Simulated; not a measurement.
# CHSi (doublet): the correlation ladder at scale of all distances = 1.987, 6-31G

Aim: climb from Hartree-Fock through coupled cluster and multireference methods for CHSi (doublet) at one geometry and basis, and see what each rung misses.

Computed with an electronic-structure code, Gaussian basis. Level: 6-31G, core rule «outside noble gas», up to 6 orbitals frozen.

To be run: UHF; CCSD(T) on ROHF; CCSD(T) on UHF; BCCD(T) on ROHF; CISD; CCSDT(Q) on ROHF; CCSDT(Q) on UHF; CISDTQ; CASSCF and MRCISD+Q, 3 electrons in 3 orbitals; CASSCF and NEVPT2, 3 electrons in 3 orbitals; CASSCF and MRCISD+Q, 9 electrons in 9 orbitals; CASSCF and NEVPT4(SD), 9 electrons in 9 orbitals; CASSCF and NEVPT2, 9 electrons in 9 orbitals.

24 further runs of the same task are left out: 2 for a known fault of the program, 18 that didn't finish, 4 set aside as unsound or not needed.

### 1 The geometry

The geometry derives from a PBE0/def2-TZVP stationary point (not a proven minimum). All distances are scaled together.

3 atoms, charge 0, spin multiplicity 2.

Atoms are counted from 1 here; the program's logs count them from 0.

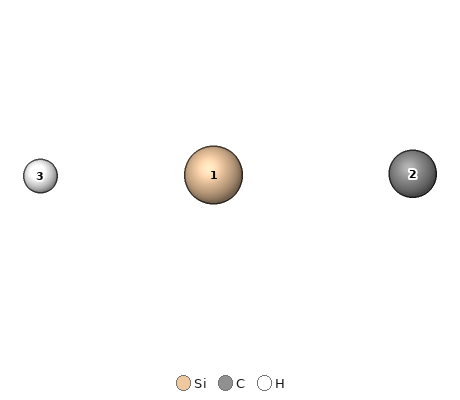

The structure; silicon light orange, carbon grey, hydrogen white; atoms are numbered from 1 in the order of the file.

In the tables R marks a restricted open-shell determinant and U an unrestricted one; 'pair' is the active space of 3 electrons in 3 orbitals; 'valence' is the active space of 9 electrons in 9 orbitals; energies count from the table's Hartree-Fock row.

### 2 UHF

The input, in.yaml:

```yaml
crystal:
  periodic: [false, false, false]
  atoms:
    - {symbol: Si, position_ang: [0.000000, 0.000000, 0.150175]}
    - {symbol: C, position_ang: [0.000000, 0.000000, -3.279923]}
    - {symbol: H, position_ang: [0.000000, 0.000000, 3.129748]}
basis:
  gaussian: {orbitals: 6-31G}
magnetization: {spin_polarized: true, initial_magnetization: 1}
hamiltonian: {xc: hf}
output: {orbitals: {seedname: orbitals}}
```

Started as:

```sh
> dft run in.yaml --threads 1 --pin off --events-out ev --progress --plain --max-ram 2393MiB
```

Output, cut to the lines that bear on the results:

```text
Functional definition: HF
  name "HF"
  cite "Fock, Z. Phys. 61, 126 (1930) doi:10.1007/BF01340294"
  parent pbe
[...]
299 factors; integrals over basis functions are off by at most 2.1e-4 eV
[...]
mean field -8898.32495387 eV, -327.0074105534 hartree, gradient 8.3e-7 eV, S^2 2.658310; 18 other end points of the search recorded, 0 dependent functions left out
reference -8898.32495387 eV, -327.0074105534 hartree; 11, 10 occupied and 13, 14 virtual orbitals, 299 factors
Total energy: -8898.32495387 eV, -327.0074105534 hartree
```

It took 1.4 s on 1 thread of Arm Neoverse V1, shared host.

From the report: ⟨S²⟩ of the determinant 2.658 (pure doublet: 0.75). The determinant is far from a pure spin state, so its energy mixes those of several spin states (harmless only where they are near-degenerate, as at dissociation).

### 3 CCSD(T) on ROHF

Changes to in.yaml since step 2:

```diff
@@ -8,4 +8,3 @@
   gaussian: {orbitals: 6-31G}
-magnetization: {spin_polarized: true, initial_magnetization: 1}
-hamiltonian: {xc: hf}
-output: {orbitals: {seedname: orbitals}}
+magnetization: {spin_polarized: false, initial_magnetization: 1}
+correlation: {method: ccsd_t, electrons: outside_noble_gas}
```

The command is unchanged.

Output, cut to the lines that bear on the results:

```text
Functional definition: HF
  name "HF"
  cite "Fock, Z. Phys. 61, 126 (1930) doi:10.1007/BF01340294"
  parent pbe
[...]
299 factors; integrals over basis functions are off by at most 2.1e-4 eV
[...]
mean field -8894.47261169 eV, -326.8658395896 hartree, gradient 9.0e-7 eV, S^2 0.750000; 34 other end points of the search recorded, 0 dependent functions left out
[...]
determinant -8894.47261169 eV, -326.8658395896 hartree, with singles and doubles -8897.16772409 eV, -326.9648831436 hartree
determinant -8894.26663756 eV, -326.8582701799 hartree, with singles and doubles -8897.04290110 eV, -326.9602959831 hartree
determinant -8894.19739948 eV, -326.8557257275 hartree, with singles and doubles -8896.98120111 eV, -326.9580285503 hartree
determinant -8894.12933296 eV, -326.8532243287 hartree, with singles and doubles -8898.34076941 eV, -327.0079917640 hartree
[...]
determinant -8892.65929712 eV, -326.7992015081 hartree, with no singles and doubles
determinant -8892.41801884 eV, -326.7903346950 hartree, with singles and doubles -8900.14777510 eV, -327.0743979982 hartree
unrestricted determinant -8898.32495387 eV, -327.0074105534 hartree, S^2 2.6583
6 core orbitals not correlated: weight in the atoms' cores, before any rotation towards them, 1.000 or more for the frozen orbitals, at most 0.000 for the correlated occupied ones
reference -8892.41801884 eV, -326.7903346950 hartree; 5, 4 occupied and 13, 14 virtual orbitals, 299 factors
second order -4.75210799 eV of doubles, -0.02275014 eV of singles
cycle   1  -4.06553809 eV  change    -1.4e0 eV  update   1.8e-1
[...]
cycle  85  -7.72972681 eV  change   -6.1e-7 eV  update   1.0e-6
perturbative correction -0.25290544 eV, -0.0092941035 hartree
WARN: the results are in doubt because among natural orbitals the method converges to other amplitudes
Total energy: -8900.40065110 eV, -327.0836910196 hartree
In doubt: among natural orbitals the method converges to other amplitudes
```

It took 9.5 s on 1 thread of Arm Neoverse V1, shared host.

From the report: correlation -7.9826 eV; T1 0.338; largest double amplitude 0.39. Mind the lines of doubt at the end of the log.

### 4 CCSD(T) on UHF

Changes to in.yaml since step 3:

```diff
@@ -8,3 +8,3 @@
   gaussian: {orbitals: 6-31G}
-magnetization: {spin_polarized: false, initial_magnetization: 1}
+magnetization: {spin_polarized: true, initial_magnetization: 1}
 correlation: {method: ccsd_t, electrons: outside_noble_gas}
```

The command is unchanged.

Output, cut to the lines that bear on the results:

```text
Functional definition: HF
  name "HF"
  cite "Fock, Z. Phys. 61, 126 (1930) doi:10.1007/BF01340294"
  parent pbe
[...]
299 factors; integrals over basis functions are off by at most 2.1e-4 eV
[...]
mean field -8898.32495387 eV, -327.0074105534 hartree, gradient 8.3e-7 eV, S^2 2.658310; 81 other end points of the search recorded, 0 dependent functions left out
determinant -8898.32495387 eV, -327.0074105534 hartree, with singles and doubles -8900.10837403 eV, -327.0729500355 hartree
determinant -8898.32242150 eV, -327.0073174906 hartree, with singles and doubles -8900.01516319 eV, -327.0695246003 hartree
determinant -8898.30373994 eV, -327.0066309557 hartree, with singles and doubles -8900.12682447 eV, -327.0736280766 hartree
determinant -8898.28553054 eV, -327.0059617728 hartree, with singles and doubles -8900.10968555 eV, -327.0729982330 hartree
[...]
determinant -8896.77980405 eV, -326.9506273449 hartree, with singles and doubles -8899.61154659 eV, -327.0546919636 hartree
determinant -8896.54305795 eV, -326.9419270862 hartree, with singles and doubles -8900.16640378 eV, -327.0750825893 hartree
determinant -8891.75300121 eV, -326.7658957477 hartree, with singles and doubles -8896.89082325 eV, -326.9547072254 hartree
6 core orbitals not correlated: weight in the atoms' cores, before any rotation towards them, 1.000 or more for the frozen orbitals, at most 0.000 for the correlated occupied ones
reference -8898.32495387 eV, -327.0074105534 hartree; 5, 4 occupied and 13, 14 virtual orbitals, 299 factors
second order -1.09698616 eV of doubles, -0.00000000 eV of singles
cycle   1  -1.89642462 eV  change    3.4e-8 eV  update   7.9e-6
[...]
cycle  10  -1.89639467 eV  change    3.9e-6 eV  update   1.4e-6
perturbative correction -0.04624435 eV, -0.0016994485 hartree
Total energy: -8900.26759289 eV, -327.0788012206 hartree
```

Wall time 14 s (1 thread of Arm Neoverse V1, shared host).

From the report: ⟨S²⟩ of the determinant 2.658 (pure doublet: 0.75); correlation -1.9426 eV; T1 0.056; largest double amplitude 0.21. The determinant is far from a pure spin state, so its energy mixes those of several spin states (harmless only where they are near-degenerate, as at dissociation).

### 5 BCCD(T) on ROHF

Changes to in.yaml since step 4:

```diff
@@ -8,3 +8,3 @@
   gaussian: {orbitals: 6-31G}
-magnetization: {spin_polarized: true, initial_magnetization: 1}
-correlation: {method: ccsd_t, electrons: outside_noble_gas}
+magnetization: {spin_polarized: false, initial_magnetization: 1}
+correlation: {method: bccd_t, electrons: outside_noble_gas}
```

The command is unchanged.

Output, cut to the lines that bear on the results:

```text
Functional definition: HF
  name "HF"
  cite "Fock, Z. Phys. 61, 126 (1930) doi:10.1007/BF01340294"
  parent pbe
[...]
299 factors; integrals over basis functions are off by at most 2.1e-4 eV
[...]
mean field -8894.47261169 eV, -326.8658395896 hartree, gradient 9.0e-7 eV, S^2 0.750000; 34 other end points of the search recorded, 0 dependent functions left out
[...]
determinant -8894.47261169 eV, -326.8658395896 hartree, with singles and doubles -8897.16772409 eV, -326.9648831436 hartree
determinant -8894.26663756 eV, -326.8582701799 hartree, with singles and doubles -8897.04290110 eV, -326.9602959831 hartree
determinant -8894.19739948 eV, -326.8557257275 hartree, with singles and doubles -8896.98120111 eV, -326.9580285503 hartree
determinant -8894.12933296 eV, -326.8532243287 hartree, with singles and doubles -8898.34076941 eV, -327.0079917640 hartree
[...]
determinant -8894.12591145 eV, -326.8530985909 hartree, with singles and doubles -8898.31588130 eV, -327.0070771426 hartree
determinant -8892.65929712 eV, -326.7992015081 hartree, with no singles and doubles
determinant -8892.41801884 eV, -326.7903346950 hartree, with singles and doubles -8900.14777510 eV, -327.0743979982 hartree
unrestricted determinant -8898.32495387 eV, -327.0074105534 hartree, S^2 2.6583
6 core orbitals not correlated: weight in the atoms' cores, before any rotation towards them, 1.000 or more for the frozen orbitals, at most 0.000 for the correlated occupied ones
reference -8892.41801884 eV, -326.7903346950 hartree; 5, 4 occupied and 13, 14 virtual orbitals, 299 factors
second order -4.75210799 eV of doubles, -0.02275014 eV of singles
cycle   1  -8.08565547 eV  change   -3.6e-1 eV  update   7.5e-2
[...]
cycle  45  -7.79747666 eV  change    3.8e-6 eV  update   2.9e-6
perturbative correction -0.05808097 eV, -0.0021344363 hartree
WARN: these amplitudes may be one of several solutions (largest doubles amplitude 0.34, level shift 7.41 eV)
Total energy: -8900.27357647 eV, -327.0790211131 hartree
```

It took 9 s on 1 thread of Arm Neoverse V1, shared host.

From the report: correlation -7.8556 eV; largest double amplitude 0.34. The report flags that the cluster equations may have other roots.

### 6 CISD

Changes to in.yaml since step 5:

```diff
@@ -9,2 +9,2 @@
 magnetization: {spin_polarized: false, initial_magnetization: 1}
-correlation: {method: bccd_t, electrons: outside_noble_gas}
+correlation: {active_space: {ras: {orbitals: [4, 1, 13], electrons: 9, max_holes: 2, max_particles: 2}, fixed_orbitals: true}}
```

Same command.

Output, cut to the lines that bear on the results:

```text
Functional definition: HF
  name "HF"
  cite "Fock, Z. Phys. 61, 126 (1930) doi:10.1007/BF01340294"
  parent pbe
[...]
299 factors; integrals over basis functions are off by at most 2.1e-4 eV
[...]
mean field -8894.47261169 eV, -326.8658395896 hartree, gradient 9.0e-7 eV, S^2 0.750000; 30 other end points of the search recorded, 0 dependent functions left out
reference -8894.47261169 eV, -326.8658395896 hartree; 11, 10 occupied and 13, 14 virtual orbitals, 299 factors
state -8898.44877461 eV, -327.0119608816 hartree
Total energy: -8898.44877461 eV, -327.0119608816 hartree
```

It took 1.7 s on 1 thread of Arm Neoverse V1, shared host.

From the report: 1,452 determinants.

### 7 CCSDT(Q) on ROHF

Changes to in.yaml since step 6:

```diff
@@ -9,2 +9,2 @@
 magnetization: {spin_polarized: false, initial_magnetization: 1}
-correlation: {active_space: {ras: {orbitals: [4, 1, 13], electrons: 9, max_holes: 2, max_particles: 2}, fixed_orbitals: true}}
+correlation: {method: ccsdt_q, electrons: outside_noble_gas}
```

Same command.

Output, cut to the lines that bear on the results:

```text
Functional definition: HF
  name "HF"
  cite "Fock, Z. Phys. 61, 126 (1930) doi:10.1007/BF01340294"
  parent pbe
[...]
494 factors; integrals over basis functions are off by at most 3.8e-8 eV
[...]
mean field -8894.47275851 eV, -326.8658449852 hartree, gradient 8.5e-6 eV, S^2 0.750000; 35 other end points of the search recorded, 0 dependent functions left out
[...]
determinant -8894.47275851 eV, -326.8658449852 hartree, with singles and doubles -8897.16786020 eV, -326.9648881453 hartree
determinant -8894.26677788 eV, -326.8582753366 hartree, with singles and doubles -8897.04305925 eV, -326.9603017950 hartree
determinant -8894.19752458 eV, -326.8557303249 hartree, with singles and doubles -8896.98130790 eV, -326.9580324750 hartree
determinant -8894.12938250 eV, -326.8532261494 hartree, with singles and doubles -8898.34062640 eV, -327.0079865084 hartree
[...]
determinant -8892.65927288 eV, -326.7992006173 hartree, with no singles and doubles
determinant -8892.64557692 eV, -326.7986973002 hartree, with no singles and doubles
determinant -8892.41800956 eV, -326.7903343540 hartree, with singles and doubles -8900.14771849 eV, -327.0743959178 hartree
unrestricted determinant -8898.32498647 eV, -327.0074117515 hartree, S^2 2.6583
6 core orbitals not correlated: weight in the atoms' cores, before any rotation towards them, 1.000 or more for the frozen orbitals, at most 0.000 for the correlated occupied ones
reference -8892.41800956 eV, -326.7903343541 hartree; 5, 4 occupied and 13, 14 virtual orbitals, 494 factors
second order -4.75222298 eV of doubles, -0.02274987 eV of singles
cycle   1  -4.06557452 eV  change    -1.4e0 eV  update   1.8e-1
[...]
cycle 164  -7.90162155 eV  change    8.2e-8 eV  update   3.5e-7
perturbative correction 0.05344540 eV, 0.0019640821 hartree
WARN: these amplitudes may be one of several solutions (largest doubles amplitude 0.45, level shift 7.41 eV)
Total energy: -8900.26618572 eV, -327.0787495082 hartree
```

Run time: 23 s. Hardware: 1 thread of Arm Neoverse V1, shared host.

From the report: correlation -7.8482 eV; T1 0.229; largest double amplitude 0.45. The report flags that the cluster equations may have other roots.

### 8 CCSDT(Q) on UHF

Changes to in.yaml since step 7:

```diff
@@ -8,3 +8,3 @@
   gaussian: {orbitals: 6-31G}
-magnetization: {spin_polarized: false, initial_magnetization: 1}
+magnetization: {spin_polarized: true, initial_magnetization: 1}
 correlation: {method: ccsdt_q, electrons: outside_noble_gas}
```

The command is unchanged.

Output, cut to the lines that bear on the results:

```text
Functional definition: HF
  name "HF"
  cite "Fock, Z. Phys. 61, 126 (1930) doi:10.1007/BF01340294"
  parent pbe
[...]
494 factors; integrals over basis functions are off by at most 3.8e-8 eV
[...]
mean field -8898.32498647 eV, -327.0074117515 hartree, gradient 9.7e-7 eV, S^2 2.658310; 87 other end points of the search recorded, 0 dependent functions left out
determinant -8898.32498647 eV, -327.0074117515 hartree, with singles and doubles -8900.10838595 eV, -327.0729504734 hartree
determinant -8898.32257608 eV, -327.0073231713 hartree, with singles and doubles -8900.01531125 eV, -327.0695300413 hartree
determinant -8898.30377386 eV, -327.0066322022 hartree, with singles and doubles -8900.12682881 eV, -327.0736282363 hartree
determinant -8898.28556448 eV, -327.0059630200 hartree, with singles and doubles -8900.10968832 eV, -327.0729983346 hartree
[...]
determinant -8896.77993191 eV, -326.9506320437 hartree, with singles and doubles -8899.61156751 eV, -327.0546927325 hartree
determinant -8896.54308773 eV, -326.9419281805 hartree, with singles and doubles -8900.16640089 eV, -327.0750824833 hartree
determinant -8891.75309716 eV, -326.7658992738 hartree, with singles and doubles -8896.89095874 eV, -326.9547122046 hartree
6 core orbitals not correlated: weight in the atoms' cores, before any rotation towards them, 1.000 or more for the frozen orbitals, at most 0.000 for the correlated occupied ones
reference -8898.32498647 eV, -327.0074117515 hartree; 5, 4 occupied and 13, 14 virtual orbitals, 494 factors
second order -1.09699984 eV of doubles, -0.00000000 eV of singles
cycle   1  -1.47362233 eV  change   -3.8e-1 eV  update   6.4e-2
[...]
cycle 134  -1.98802501 eV  change   -4.5e-7 eV  update   1.0e-6
perturbative correction -0.00584917 eV, -0.0002149532 hartree
Total energy: -8900.31886066 eV, -327.0806852764 hartree
```

Wall time 26 s (1 thread of Arm Neoverse V1, shared host).

From the report: ⟨S²⟩ of the determinant 2.658 (pure doublet: 0.75); correlation -1.9939 eV; T1 0.073; largest double amplitude 0.29. The determinant is far from a pure spin state, so its energy mixes those of several spin states (harmless only where they are near-degenerate, as at dissociation).

### 9 CISDTQ

Changes to in.yaml since step 8:

```diff
@@ -8,3 +8,3 @@
   gaussian: {orbitals: 6-31G}
-magnetization: {spin_polarized: true, initial_magnetization: 1}
-correlation: {method: ccsdt_q, electrons: outside_noble_gas}
+magnetization: {spin_polarized: false, initial_magnetization: 1}
+correlation: {active_space: {ras: {orbitals: [4, 1, 13], electrons: 9, max_holes: 4, max_particles: 4}, fixed_orbitals: true}}
```

Same command.

Output, cut to the lines that bear on the results:

```text
Functional definition: HF
  name "HF"
  cite "Fock, Z. Phys. 61, 126 (1930) doi:10.1007/BF01340294"
  parent pbe
[...]
299 factors; integrals over basis functions are off by at most 2.1e-4 eV
[...]
mean field -8894.47261169 eV, -326.8658395896 hartree, gradient 9.0e-7 eV, S^2 0.750000; 30 other end points of the search recorded, 0 dependent functions left out
reference -8894.47261169 eV, -326.8658395896 hartree; 11, 10 occupied and 13, 14 virtual orbitals, 299 factors
state -8900.21072089 eV, -327.0767112133 hartree
Total energy: -8900.21072089 eV, -327.0767112133 hartree
```

Run time: 25 s. Hardware: 1 thread of Arm Neoverse V1, shared host.

From the report: 254,752 determinants.

### 10 CASSCF and MRCISD+Q, 3 electrons in 3 orbitals

Changes to in.yaml since step 9:

```diff
@@ -9,2 +9,2 @@
 magnetization: {spin_polarized: false, initial_magnetization: 1}
-correlation: {active_space: {ras: {orbitals: [4, 1, 13], electrons: 9, max_holes: 4, max_particles: 4}, fixed_orbitals: true}}
+correlation: {method: fic_mrcisd_q, electrons: outside_noble_gas, active_space: {window: {electrons: 3, orbitals: 3}}}
```

The command is unchanged.

Output, cut to the lines that bear on the results:

```text
Functional definition: HF
  name "HF"
  cite "Fock, Z. Phys. 61, 126 (1930) doi:10.1007/BF01340294"
  parent pbe
[...]
299 factors; integrals over basis functions are off by at most 2.1e-4 eV
[...]
mean field -8894.47261169 eV, -326.8658395896 hartree, gradient 9.0e-7 eV, S^2 0.750000; 30 other end points of the search recorded, 0 dependent functions left out
reference -8894.47261169 eV, -326.8658395896 hartree; 11, 10 occupied and 13, 14 virtual orbitals, 299 factors
state -8896.70689817 eV, -326.9479481031 hartree
contracted CI cycle   1: correlation 0.00000000 eV, 0.0000000000 hartree, residual 8.06e0 eV
contracted CI cycle   2: correlation -1.94470370 eV, -0.0714665427 hartree, residual 1.44e0 eV
contracted CI cycle   3: correlation -2.00933088 eV, -0.0738415478 hartree, residual 4.81e-1 eV
contracted CI cycle   4: correlation -2.01931592 eV, -0.0742084912 hartree, residual 3.29e-1 eV
[...]
contracted CI cycle  14: correlation -3.26071937 eV, -0.1198292267 hartree, residual 2.65e-3 eV
contracted CI cycle  15: correlation -3.26071971 eV, -0.1198292391 hartree, residual 2.34e-3 eV
contracted CI cycle  16: correlation -3.26071994 eV, -0.1198292475 hartree, residual 1.42e-3 eV
contracted CI cycle  17: correlation -3.26072001 eV, -0.1198292500 hartree, residual 7.50e-4 eV
contracted CI cycle  18: correlation -3.26072003 eV, -0.1198292509 hartree, residual 5.17e-4 eV
state -8894.50975533 eV, -326.8672045933 hartree; corrected -8898.56389708 eV, -327.0161915544 hartree
state -8896.51125983 eV, -326.9407585270 hartree; corrected -8900.62217099 eV, -327.0918317256 hartree
the orbitals are reached from a further start. From the first start the search ends at -8896.02081643 eV, -326.9227350642 hartree
WARN: the results are in doubt because another end's mean lies 0.196 eV lower, and its corrected mean 1.579 eV higher
Total energy: -8900.62217099 eV, -327.0918317256 hartree
In doubt: another end's mean lies 0.196 eV lower, and its corrected mean 1.579 eV higher
```

Run time: 3.7 s. Hardware: 1 thread of Arm Neoverse V1, shared host.

From the report: 9 determinants; active occupations 1.08, 1.00, 0.92. The program marks this result as in doubt; its last lines say why.

(Continued in part 2 of 2.)
